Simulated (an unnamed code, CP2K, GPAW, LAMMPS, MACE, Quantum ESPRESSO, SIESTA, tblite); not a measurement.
## SIESTA runs on liquid Zn38Se23S15 at 2640 K (76 atoms)

Aim: run liquid Zn38Se23S15 at 2640 K (76 atoms) in SIESTA and see how near its forces come to a plane-wave reference.

Method: the method is named at each step, in SIESTA 5.4.2.

## 1. Set-up

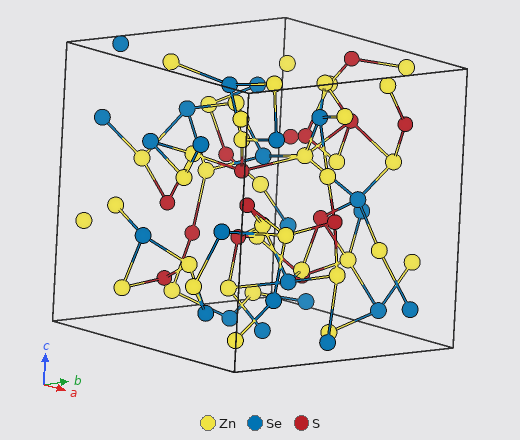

The starting structure, seen slightly off an axis (zinc yellow, selenium blue, sulfur red). Bonds to atoms that aren't drawn are left out. Some periodic images of atoms are drawn too.

The cell holds 76 atoms: 38 Zn, 23 Se and 15 S. Cell: a = 11.922 Å, b = 11.922 Å, c = 11.922 Å, α = 90.0°, β = 90.0°, γ = 90.0°. 76 atoms (38 Zn, 23 Se, 15 S) placed at random at 4.69 g/cm³, melted at 2640 K for 10 ps at fixed volume with the Stillinger-Weber II-VI potential (Zhou et al., Phys. Rev. B 88, 085309 (2013)). Snapshot at the end of a hold of 5 ps at 2640 K and fixed volume.

The yardstick, on the same geometry:

```
method                 : Kohn-Sham DFT, PBE, SSSP efficiency 1.3.0 pseudopotentials, plane waves (Quantum ESPRESSO 7.5); sssp-pbe-1.3.0-efficiency, cutoffs 45/360 Ry, Γ point
r.m.s. force component : 0.7065 eV/Å
longest force          : 3.132 eV/Å
pressure               : -2.14 GPa
time                   : 8.1 min on 4 MPI ranks of Arm Neoverse V2, shared host
CPU time               : 32 min
```

## 2. PBE, DZP, shift 0.01 Ry, mesh 500 Ry

Method: Kohn-Sham DFT, PBE, PseudoDojo 0.4.1 norm-conserving pseudopotentials (converted to PSML), numerical atomic orbitals (DZP), diagonalisation.

The .psml files are PseudoDojo norm-conserving potentials that we converted to this format, checked against plane waves on the same files for H, C, O, Si, Ge and Ca alone.

The input, input.fdf:

```
SystemLabel cell
NumberOfAtoms 76
NumberOfSpecies 3
%block ChemicalSpeciesLabel
  1 30 Zn
  2 34 Se
  3 16 S
%endblock ChemicalSpeciesLabel
LatticeConstant 1.0 Ang
%block LatticeVectors
  11.92180 0.00000 0.00000
  0.00000 11.92180 0.00000
  0.00000 0.00000 11.92180
%endblock LatticeVectors
PAO.BasisSize DZP
PAO.EnergyShift 0.01 Ry
XC.Functional GGA
XC.Authors PBE
MeshCutoff 500 Ry
%block kgrid_Monkhorst_Pack
  1 0 0 0.0
  0 1 0 0.0
  0 0 1 0.0
%endblock kgrid_Monkhorst_Pack
SolutionMethod diagon
OccupationFunction FD
ElectronicTemperature 580 K
SCF.Mixer.Method Pulay
SCF.Mixer.Weight 0.15
SCF.Mixer.History 8
SCF.Mix Hamiltonian
MaxSCFIterations 300
SCF.DM.Tolerance 1e-04
SCF.H.Tolerance 1.0e-3 eV
WriteForces T
Write.HirshfeldPop T
Write.VoronoiPop T
Write.DM F
Write.H F
XML.Write F
AtomicCoordinatesFormat Fractional
%block AtomicCoordinatesAndAtomicSpecies
  0.34853 0.01565 0.18227 1
  0.10537 0.28323 0.57893 1
  0.88272 0.07008 0.88003 1
  0.32808 0.93937 0.82776 1
  0.95216 0.67827 0.95956 1
  0.57639 0.85533 0.25030 1
  0.00575 0.66255 0.71944 1
  0.52943 0.12135 0.60104 1
  0.21066 0.74516 0.46345 1
  0.33267 0.51003 0.79861 1
  0.52257 0.17112 0.28391 1
  0.04913 0.07847 0.36262 1
  0.17123 0.52525 0.52550 1
  0.95604 0.48697 0.29695 1
  0.92593 0.70033 0.36169 1
  0.36981 0.60592 0.31885 1
  0.74927 0.63786 0.04100 1
  0.67701 0.99349 0.94644 1
  0.83586 0.52208 0.62608 1
  0.94166 0.25347 0.45783 1
  0.61202 0.61379 0.24160 1
  0.75321 0.00098 0.26176 1
  0.96720 0.02476 0.10587 1
  0.58517 0.70031 0.89921 1
  0.94405 0.49519 0.86348 1
  0.58630 0.33082 0.72892 1
  0.16750 0.39995 0.10570 1
  0.51207 0.36601 0.18026 1
  0.50033 0.84474 0.58913 1
  0.32888 0.20436 0.97201 1
  0.17278 0.76818 0.06670 1
  0.65389 0.38866 0.43009 1
  0.59581 0.61585 0.64832 1
  0.34109 0.31669 0.63453 1
  0.26860 0.03469 0.46208 1
  0.77425 0.87365 0.63641 1
  0.07601 0.95433 0.85374 1
  0.76120 0.31830 0.96175 1
  0.23998 0.95732 0.03028 2
  0.14326 0.44712 0.74832 2
  0.75299 0.85750 0.10117 2
  0.04631 0.14167 0.72670 2
  0.98879 0.80267 0.15260 2
  0.86921 0.01987 0.47807 2
  0.52062 0.52546 0.01555 2
  0.47004 0.99734 0.39337 2
  0.72461 0.56590 0.81339 2
  0.33403 0.12474 0.69500 2
  0.73298 0.45264 0.23551 2
  0.07729 0.18201 0.99227 2
  0.81039 0.29983 0.77155 2
  0.65607 0.14584 0.13555 2
  0.17279 0.91383 0.29393 2
  0.97925 0.43926 0.06460 2
  0.66919 0.07281 0.74932 2
  0.18391 0.73099 0.81587 2
[... 16 atom lines left out ...]
  0.96344 0.45726 0.49183 3
  0.42430 0.77664 0.17237 3
  0.28900 0.87466 0.63995 3
  0.31915 0.23300 0.19279 3
%endblock AtomicCoordinatesAndAtomicSpecies
```

Started as:

```console
> OMP_NUM_THREADS=1 mpirun -np 2 siesta < input.fdf > output.txt
```

Log:

```text
Version         : 5.4.2
reinit: System Name:
reinit: System Label: cell
initatom: Reading input for the pseudopotentials and atomic orbitals ----------
Species number:   1 Atomic number:   30 Label: Zn
Species number:   2 Atomic number:   34 Label: Se
Species number:   3 Atomic number:   16 Label: S
Ground state valence configuration (from tables):   4s02  4p00  3d10  4f00
Ground state valence configuration (from tables):   4s02  4p04  4d00  4f00
Ground state valence configuration (from tables):   3s02  3p04  3d00  4f00
---- Processing specs for species: Zn
GGA--PBE XC_GGA_X_PBE--XC_GGA_C_PBE pb
Semicore shell(s) with  8 electrons included in the valence for Zn
---- Processing specs for species: Se
GGA--PBE XC_GGA_X_PBE--XC_GGA_C_PBE pb
Semicore shell(s) with 10 electrons included in the valence for Se
---- Processing specs for species: S
GGA--PBE XC_GGA_X_PBE--XC_GGA_C_PBE pb
Semicore shell(s): 3s 3p
Fallback to non-perturbative polarization scheme for Zn
Please see the manual if this is not desired in principle
Semicore shell(s): 3d
Fallback to non-perturbative polarization scheme for Se
Please see the manual if this is not desired in principle
Zn pseudopotential only contains V_ls up to l=2 -- lmxkb reset.
Se pseudopotential only contains V_ls up to l=2 -- lmxkb reset.
S pseudopotential only contains V_ls up to l=2 -- lmxkb reset.
Using PAO.SplitTailNorm
%block ChemicalSpeciesLabel
    1   30 Zn                      # Species index, atomic number, species label
    2   34 Se                      # Species index, atomic number, species label
    3   16 S                       # Species index, atomic number, species label
%endblock ChemicalSpeciesLabel
%block PAO.Basis                 # Define Basis set
Zn                    5                    # Species label, number of l-shells
 n=3   0   1                         # n, l, Nzeta
   2.063
   1.000
 n=4   0   2                         # n, l, Nzeta
   5.524      3.917
   1.000      1.000
 n=3   1   1                         # n, l, Nzeta
   2.281
[...]
3.525      2.132
[...]
Se                    4                    # Species label, number of l-shells
[...]
n=4   2   1                         # n, l, Nzeta
   5.831
   1.000
S                     2                    # Species label, number of l-shells
 n=3   0   2                         # n, l, Nzeta
[...]
n=3   1   2 P   1                   # n, l, Nzeta, Polarization, NzetaPol
   5.501      3.851
   1.000      1.000
%endblock PAO.Basis
coor:   Atomic-coordinates input format  =     Fractional
siesta: System type = bulk
initatomlists: Number of atoms, orbitals, and projectors:     76  1331  1368
siesta: ******************** Simulation parameters ****************************
Total number of electrons:  1218.000000
Total ionic charge:  1218.000000
 Kpoints in:            1 . Kpoints trimmed:            1
siesta: k-grid: Number of k-points = 1
siesta: k-points from Monkhorst-Pack grid
siesta: k-cutoff (effective) =     5.961 Ang
siesta: k-point supercell and displacements
siesta: k-grid:     1     0     0      0.000
siesta: k-grid:     0     1     0      0.000
siesta: k-grid:     0     0     1      0.000
                     ====================================
                        Single-point calculation
                     ====================================
outcell: Unit cell vectors (Ang):
       11.921800    0.000000    0.000000
        0.000000   11.921800    0.000000
        0.000000    0.000000   11.921800
outcell: Cell vector modules (Ang)   :   11.921800   11.921800   11.921800
outcell: Cell angles (23,13,12) (deg):     90.0000     90.0000     90.0000
outcell: Cell volume (Ang**3)        :   1694.4373
Gamma-point calculation with multiply-connected orbital pairs
Gamma-point calculation with multiply-connected orbital pairs
Folding of H and S implicitly performed
Folding of H and S implicitly performed
new_DM -- step:     1
Initializing Density Matrix...
Attempting to read DM from file... Failed...
DM filled with atomic data:
InitMesh: MESH = 162 x 162 x 162 = 4251528
InitMesh: Mesh cutoff (required, used) =   500.000   510.327 Ry
stepf: Fermi-Dirac step function
        iscf     Eharris(eV)        E_KS(eV)     FreeEng(eV)     dDmax    Ef(eV) dHmax(eV)
   scf:    1  -293151.948483  -295287.482846  -295287.915610  1.739763 -0.245345 55.519071
   scf:    2  -296799.737461  -296295.086744  -296295.260234  1.698856 -1.681068 22.950549
   scf:    3  -296366.936800  -296369.938183  -296370.218505  1.033687 -1.814691 13.831217
[...]
scf:   21  -296408.016937  -296408.016924  -296408.261328  0.000062 -2.295791  0.001132
   scf:   22  -296408.016944  -296408.016934  -296408.261329  0.000051 -2.295841  0.000687
SCF Convergence by DM+H criterion
max |DM_out - DM_in|         :     0.0000507750
max |H_out - H_in|      (eV) :     0.0006872553
SCF cycle converged after 22 iterations
Using DM_out to compute the final energy and forces
siesta: E_KS(eV) =          -296408.0169
siesta: E_KS - E_eggbox =   -296408.0169
siesta: Atomic forces (eV/Ang):
     1    0.312415    0.361534    1.174858
     2    1.195715    0.342062    0.010250
     3   -0.069548    0.077980   -0.092433
[...]
75    0.890006   -0.378227   -1.462264
    76    1.212943   -0.581862   -1.225617
----------------------------------------
   Tot   -0.002318   -0.009450    0.012405
----------------------------------------
   Max    3.280554
   Res    0.820413    sqrt( Sum f_i^2 / 3N )
----------------------------------------
   Max    3.280554    constrained
Stress tensor Voigt[x,y,z,yz,xz,xy] (kbar):       36.40       43.63       54.87       -1.50       -2.26        3.95
(Free)E + p*V (eV/cell)  -296455.8187
Target enthalpy (eV/cell)  -296408.2613
siesta: Program's energy decomposition (eV):
siesta: Ebs     =    -46282.733361
siesta: Eions   =    334866.473809
siesta: Ena     =     12699.724952
siesta: Ekin    =    146662.672984
siesta: Enl     =    -82685.316415
siesta: DEna    =      1326.906239
siesta: DUscf   =       142.782753
siesta: Ex      =    -37581.715457
siesta: Ec      =     -2106.598182
siesta: Exc     =    -39688.313639
siesta: Eharris =   -296408.016944
siesta: Etot    =   -296408.016934
siesta: FreeEng =   -296408.261329
siesta: Final energy (eV):
siesta:  Band Struct. =  -46282.733361
siesta:       Kinetic =  146662.672984
siesta:       Hartree =  118656.191124
siesta:         Exch. =  -37581.715457
siesta:         Corr. =   -2106.598182
siesta:   Exch.-corr. =  -39688.313639
siesta:  Ion-electron = -392185.929171
siesta:       Ion-ion = -129852.638233
siesta:         Total = -296408.016934
siesta:         Fermi =      -2.295841
siesta: Stress tensor (static) (eV/Ang**3):
siesta:     0.022718    0.002466   -0.001411
siesta:     0.002466    0.027232   -0.000937
siesta:    -0.001411   -0.000937    0.034250
siesta: Cell volume =       1694.437270 Ang**3
siesta: Pressure (static):
siesta:                Solid            Molecule  Units
siesta:          -0.00030569         -0.00035764  Ry/Bohr**3
siesta:          -0.02806677         -0.03283673  eV/Ang**3
siesta:         -44.96793014        -52.61024015  kBar
    Orbital volume contribution        =          30.615421 eV
    (Free)E + p_basis*V_orbitals       =     -296377.645908 eV
    (Free)Eharris+ p_basis*V_orbitals  =     -296377.645917 eV
Hirshfeld Atomic Populations:
Atom #   charge [q] valence [e]  Species
     1     0.614679   19.385321  Zn
     2     0.470449   19.529551  Zn
     3     0.369153   19.630847  Zn
[...]
39    -0.475103   16.475103  Se
    40    -0.612949   16.612949  Se
    41    -0.593645   16.593645  Se
[...]
62    -0.581158    6.581158  S
    63    -0.653060    6.653060  S
    64    -0.529282    6.529282  S
[...]
--------------------
 Total    -0.000131
Voronoi Atomic Populations:
Atom #   charge [q] valence [e]  Species
[...]
37     0.445122   19.554878  Zn
    38     0.524705   19.475295  Zn
[...]
60    -0.361995   16.361995  Se
    61    -0.296260   16.296260  Se
[...]
75    -0.473238    6.473238  S
    76    -0.536437    6.536437  S
--------------------
 Total    -0.000130
```

Banners, paths, timers and routine set-up lines are dropped from the logs unmarked, and long logs keep their key lines alone; longer cuts are marked.

Against the reference:

| Quantity | Value |
| --- | --- |
| r.m.s. force component | 0.8204 eV/Å |
| r.m.s. difference of force components | 237.4 meV/Å |
| longest difference of force vectors | 1035 meV/Å |
| force difference over r.m.s. force | 33.61 % |
| slope of forces against the reference's | 1.118 |
| correlation of force components | 0.9626 |
| pressure | -4.497 GPa |
| pressure difference | -2.357 GPa |

This run lies far from the reference in forces at the same functional. Basis and potentials both differ; the latter hold 1218 valence electrons against the reference's 988.

Length of the force difference by element (eV/Å):

| element | atoms | mean | most |
| --- | --- | --- | --- |
| S | 15 | 0.37 | 1.0 |
| Se | 23 | 0.41 | 0.75 |
| Zn | 38 | 0.34 | 0.71 |

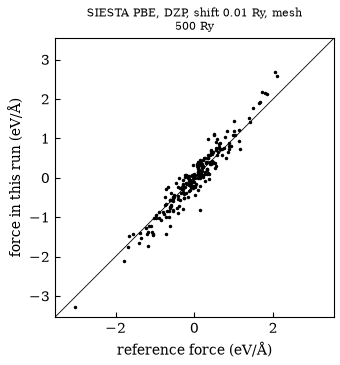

Force components against those of the reference; the line marks equality.

The surroundings of S62, which bears the longest force, nearest first, numbered as they follow in the input and with coordinates relative to it.

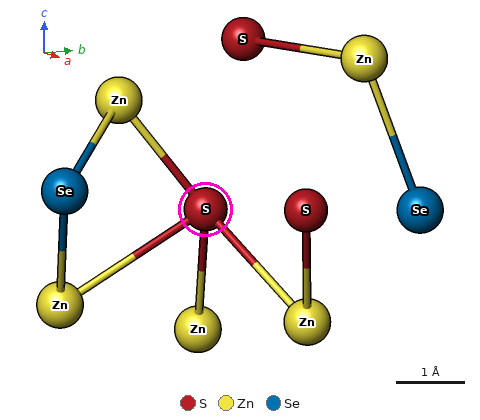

The atoms of the table, within 3.4 Å (arrows a, b, c point along x, y, z); some may hide others; the central atom is ringed.

| atom | x | y | z | distance (Å) | bonds | Hirshfeld charge (e) | Fx | Fy | Fz (eV/Å) |
| --- | --- | --- | --- | --- | --- | --- | --- | --- | --- |
| S62 | 0.00 | 0.00 | 0.00 | 0.00 | 4 | -0.58 | -0.50 | 0.74 | -3.28 |
| Zn24 | -0.27 | -1.29 | 1.68 | 2.13 | 3 | 0.60 | -0.70 | -0.48 | 1.77 |
| Zn29 | -1.29 | 0.44 | -2.02 | 2.43 | 5 | 0.57 | -1.02 | -0.20 | 0.41 |
| Zn36 | 1.98 | 0.78 | -1.45 | 2.58 | 5 | 0.64 | 0.41 | 2.17 | 2.14 |
| Zn33 | -0.15 | -2.29 | -1.31 | 2.65 | 6 | 0.54 | 0.03 | 0.45 | 0.02 |
| S69 | -1.79 | 1.39 | 2.21 | 3.16 | 2 | -0.55 | 2.69 | -0.47 | 1.90 |
| Se55 | 0.73 | 3.15 | -0.11 | 3.24 | 4 | -0.54 | 0.71 | -0.23 | 0.07 |
| Zn18 | 0.82 | 2.21 | 2.24 | 3.25 | 4 | 0.57 | -0.57 | -0.08 | 0.31 |
| Se47 | 1.39 | -2.89 | 0.66 | 3.27 | 5 | -0.62 | 0.28 | -1.07 | 0.41 |
| S63 | 3.35 | 0.16 | 0.46 | 3.38 | 4 | -0.65 | 0.72 | 0.60 | 0.44 |

Forces lie 34 % from the reference's.

## 3. PBE, SZP, shift 0.01 Ry, mesh 500 Ry

Method: Kohn-Sham DFT, PBE, PseudoDojo 0.4.1 norm-conserving pseudopotentials (converted to PSML), numerical atomic orbitals (SZP), diagonalisation.

Changes to input.fdf since step 2:

```diff
@@ -14,3 +14,3 @@
 %endblock LatticeVectors
-PAO.BasisSize DZP
+PAO.BasisSize SZP
 PAO.EnergyShift 0.01 Ry
```

Log:

```text
Version         : 5.4.2
reinit: System Name:
reinit: System Label: cell
initatom: Reading input for the pseudopotentials and atomic orbitals ----------
Species number:   1 Atomic number:   30 Label: Zn
Species number:   2 Atomic number:   34 Label: Se
Species number:   3 Atomic number:   16 Label: S
Ground state valence configuration (from tables):   4s02  4p00  3d10  4f00
[... lines left out ...]
SCF Convergence by DM+H criterion
[... lines left out ...]
SCF cycle converged after 22 iterations
[... lines left out ...]
   Max    3.852557
[... lines left out ...]
   Max    3.852557    constrained
Stress tensor Voigt[x,y,z,yz,xz,xy] (kbar):       85.71       91.01      115.06       -2.46       -3.94        7.68
[... lines left out ...]
siesta: FreeEng =   -296363.542913
[... lines left out ...]
siesta:         Fermi =      -1.773801
[... lines left out ...]
siesta:         -97.25935362       -106.89537304  kBar
[... lines left out ...]
    (Free)Eharris+ p_basis*V_orbitals  =     -296337.832018 eV
Hirshfeld Atomic Populations:
Atom #   charge [q] valence [e]  Species
     1     0.661218   19.338782  Zn
     2     0.493326   19.506674  Zn
     3     0.419463   19.580537  Zn
[...]
39    -0.530819   16.530819  Se
    40    -0.646585   16.646585  Se
    41    -0.622469   16.622469  Se
[...]
62    -0.611765    6.611765  S
    63    -0.676090    6.676090  S
    64    -0.565179    6.565179  S
[...]
--------------------
 Total    -0.000027
Voronoi Atomic Populations:
Atom #   charge [q] valence [e]  Species
[...]
37     0.523214   19.476786  Zn
    38     0.627094   19.372906  Zn
[...]
60    -0.452170   16.452170  Se
    61    -0.371756   16.371756  Se
[...]
75    -0.528899    6.528899  S
    76    -0.587366    6.587366  S
--------------------
 Total    -0.000027
```

Against the reference:

* r.m.s. force component: 0.9391 eV/Å
* r.m.s. difference of force components: 400.7 meV/Å
* longest difference of force vectors: 2286 meV/Å
* force difference over r.m.s. force: 56.71 %
* slope of forces against the reference's: 1.222
* correlation of force components: 0.9198
* pressure: -9.726 GPa
* pressure difference: -7.586 GPa

This is a coarse setting, run to see what it loses.

Against the first run (34 %), the force difference from the reference is 57 %, with 951 basis functions against 1331: the smaller basis costs accuracy.

(Continued in part 2 of 2.)

[Also dropped from logs without a mark: logging warnings of Python, and SIESTA's first energy breakdown and zero terms.]

[Logs are printed without paths, hosts, clocks, repeated set-up lines and the standing remarks that a program may print on its own settings, such as how far it seeks lower states.]

[Hosts, paths, dates, database ids (printed as entryN), source tags and the programs' standing remarks are cut or masked in the printed files.]
